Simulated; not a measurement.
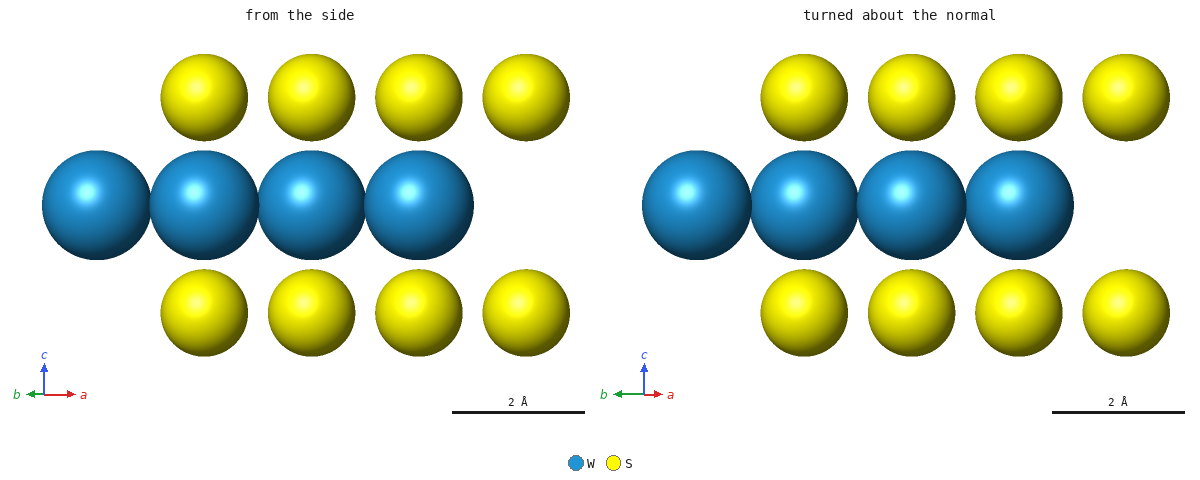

A spheres-only picture of a periodic sheet, seen from the side and turned about the normal. The surface normal points up in side views; the vacuum is left out. 2×2 cells are drawn in the plane, with atoms at the edges repeated.

The cell holds 1 W, 2 S.

Question: Give the termination of both faces.

Answer: The top face ends in S, the bottom face in S. The two faces are alike.

Question: How thick is it?

Answer: About 3.3 Å from the lowest to the highest atom.

Question: Count the planes and say what each contains, starting at the top.

Answer: Three planes: S / W / S.

It goes back to a structure listed in the Materials Project. The cell was then strained or its atoms displaced on purpose. An electronic-structure calculation with the program was run on it.

At this level of theory the run's own cell isn't at rest (stretched, at -6 GPa and forces up to 2.0 eV/Å), so its distances can differ from those at equilibrium, the more so the softer the solid.

Timing: the PBEsol+D3(BJ) single point behind this (3 atoms in its input) needed 9.1 s of wall time on one thread of Arm Neoverse V1, with a peak memory of 0.37 GiB. The host was shared with other jobs. The program was a development build.
